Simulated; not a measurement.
# Ga3Sb: relaxation, part 2 of 2

The task: find the equilibrium structure of Ga3Sb.

DFT PBE+D3(BJ), scalar-relativistic, plane waves, PAW. Earlier steps stand in the parts before.

## 4. The same system, input altered

Contents of input.yaml:

```yaml
crystal:
  lattice:
    - [-2.2469697482, 2.2469697482, 4.1353049691]
    - [2.2469697482, -2.2469697482, 4.1353049691]
    - [2.2469697482, 2.2469697482, -4.1353049691]
  atoms:
    - { symbol: Ga, position: [0.75, 0.25, 0.5] }
    - { symbol: Ga, position: [0.25, 0.75, 0.5] }
    - { symbol: Ga, position: [0.5, 0.5, 0.0] }
    - { symbol: Sb, position: [0.0, 0.0, 0.0] }
basis:
  ecutwfc: 420
kpoints:
  mp_grid: { grid: [14, 14, 14] }
hamiltonian:
  xc: pbe
  pseudopotentials: { kind: paw, paw: { folder: soft_1 } }
  dispersion: d3bj
scf:
  occupations: { method: gaussian, width: 0.1 }
  max_iter: 2
output:
  forces: true
  eigenvalues: true
  stress: true
```

Command:

```sh
> dft run input.yaml --threads 4 --pin off --max-ram 8192MiB --backend cpu --events-out ev --progress --plain --runs-dir out
```

Output:

```text
Warning: RAYON_NUM_THREADS=4 ignored (pool sized by the plan → 4); use --threads N
Engine: dft, aarch64-unknown-linux-gnu
Pseudopotentials: kind: paw
Pseudopotential: Ga, paw, valence charge 13, recommended cutoff 420 eV (normal), <dir>
Pseudopotential: Sb, paw, valence charge 15, recommended cutoff 420 eV (normal), <dir>
Functional definition: PBE
  parameter kappa = 0.804
  parameter beta = 0.06672455060314922
  exchange = pbe_x(kappa = kappa, mu = beta*pi^2/3)
  correlation = pbe_c(beta = beta)
Crystal: 4 atoms, lattice volume = 83.515 Å³
Basis set: ecut = 420 eV, 1661 PW (Γ), exchange–correlation on 72×72×72 points (8 copies of the dense FFT grid, shifted against one another)
Bands: 33, of which v1, the nominal top of the filled ones, is band 27 counted from 1 (26 counted from 0)
Symmetry: 16 space group operations
Space group: I4/mmm (ITA 139), of the structure as read, at distance tolerance 4.4e-5 Å
k-points: 244 of 2744
Non-local potential: Ga, projectors of the file, l = 0: 2, l = 1: 2, l = 2: 3, l = 3: 1
Non-local potential: Sb, projectors of the file, l = 0: 2, l = 1: 2, l = 2: 2, l = 3: 1
PAW form: soft (Blöchl's): semilocal exchange-correlation on the pseudo side does not see the compensation charge
PAW one-centre angular grid: Ga, 590 points (default); XC on 64 Gauss nodes
PAW one-centre angular grid: Sb, 590 points (default); XC on 64 Gauss nodes
Initial density: superposition of atomic densities (chi_scale 0.1, normalization cell, long waves kept (reshape's long-wave potential 0.00 eV rms))
Initial wavefunctions: pseudopotential atomic-orbital guess
Functional: x = pbe(κ = 0.804, μ = 0.2195149727645171), c = pbe(β = 0.06672455060314922)
iter 1 solved again at ethr=1.03e-3 eV; its pass at ethr=3.10e-3 eV (dr2=5.56e-1 eV) is discarded
SCF iter   1: F=—  HF=-17834.941630 eV  |F-HF|=—  |Δ(HF+E_count)|=         —  Δρ=2.10e-2  dr2=5.60e-1  ethr=1.03e-3  ⟨swp⟩=4.2  Hψ=83351  notcnv=0
preconditioner: auto → Kerker (q_TF=auto, 2.537 Å⁻¹)  [metal: Δε(μ)=0.011 eV  Ē_g=17.629 eV  σ=0.100 eV  W_gap=0.06  n_scr=22 (ndim 8)  ℏωp=29.9 eV  f_vac=0.000  D(μ)=1.26/eV (n_scr^D=10)]
SCF iter   2: F=—  HF=-17834.823390 eV  |F-HF|=—  |Δ(HF+E_count)|=   1.18e-1  Δρ=1.32e-2  dr2=2.12e-1  ethr=1.03e-3  ⟨swp⟩=4.3  Hψ=52588  notcnv=0
Error: did not converge after 2 iterations: dr2 = 2.12e-1 (threshold 1.00e-7), under the density mixer `msr1`, which `scf.mixing.algorithm: auto` chose by the deck's other keys (type `scf.mixing.algorithm: msr1` to keep it); raise `scf.max_iter`, which need not help a stalled SCF, or adjust the mixing (`scf.mixing`) or, under a smearing, its width (`scf.occupations.width`, in either direction: another width is another result); this SCF holds its density and magnetisation to the symmetry operations that it keeps, and cannot end on a state that breaks one of them: if the state sought breaks one, re-run with `crystal.symmetry.detect: false`, without `crystal.symmetry.time_reversal: true`, on a non-collinear deck whose state breaks time reversal, with `crystal.symmetry.time_reversal: false` beside it (there exact exchange or a DFT+U term alone can polarise the run; a magnetic state wants starting moments), where the deck allows it (that run may end on another state, and need not converge either); this run sums exchange and correlation on more points than the dense box has (`basis.xc_grid`), where a deck that converges on the dense box may not converge: try another level (where the key is left out runs that use forces, runs that use the stress, dielectric runs by a finite field, finite-displacement phonons, runs of phonons.displacement_patterns under a GGA or a meta-GGA, phonons by method: dfpt, dielectric runs by the response, runs on support functions, runs on PAW files under a meta-GGA or a hybrid on one, runs at kind: all_electron or under a hybrid on a GGA, runs under a text's formulas of a gradient, and runs on PAW files that evaluate rPW86 or Becke's exchange or LYP's correlation can take a finer level, which can go by the root key accuracy; a number is taken as typed), or, where it is served, `1`, the dense box, on which forces and the stress change with where the atoms sit on the grid; a lower level also moves a field's Born charges, by the response (dielectric, § Limitations, in the input reference) or by a finite field; under a meta-GGA, try another mixer (`scf.mixing.algorithm: anderson` or `broyden`); mind that the stability of the state on which such a run converges can go unchecked at the default of `scf.lower_state_search`; see `basis.xc_grid`, Limitations — the other mixer that `auto` picks from is left to try (`scf.mixing.algorithm: broyden`); it can need more iterations, either can converge an SCF that the other leaves open, and the two can end on different states; the input reference at `scf.mixing.algorithm` says more, and from which start to try it
```

It took 14 s on 4 threads of Arm Neoverse N1, shared host; peak memory 0.7 GiB.

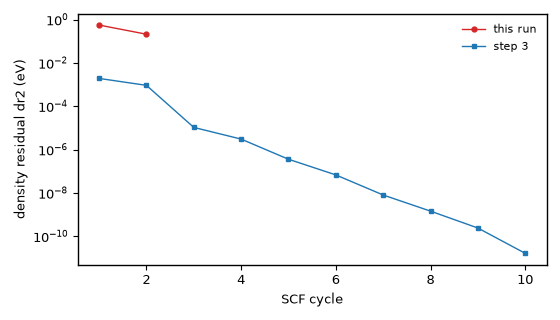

Residual by cycle in both runs.

## 5. Reading the log

The SCF did not converge in 2 cycles. The density residual dr2 fell from 0.56 to 0.212 eV (threshold 1.0e-7) and was still falling. Its numbers are not properties of the system.

The suspect setting: scf.max_iter is 2. The cap on SCF cycles is too low for this system: the loop was cut off before the input and output densities agreed.

The cure: delete scf.max_iter (the default then holds).

## 6. What came out

This closing draws on all 2 parts. Changes of volume or cell count from the first structure of part 1.

```
                                    quantity                                                                      value
                 relaxed cell (conventional)  a = 4.494 Å, b = 4.494 Å, c = 8.271 Å, α = 90.00°, β = 90.00°, γ = 90.00°
                        space group (0.01 Å)                                                           I4/mmm (No. 139)
                                      volume                                                              20.88 Å³/atom
                             gap on the mesh                                                               none (metal)
step 4, run with max_iter 2 (against step 3)                                                not converged, 2 SCF cycles
```

What this shows: The relaxed volume is 5.9 % smaller than at the start. Spin-orbit coupling is left out for Sb.
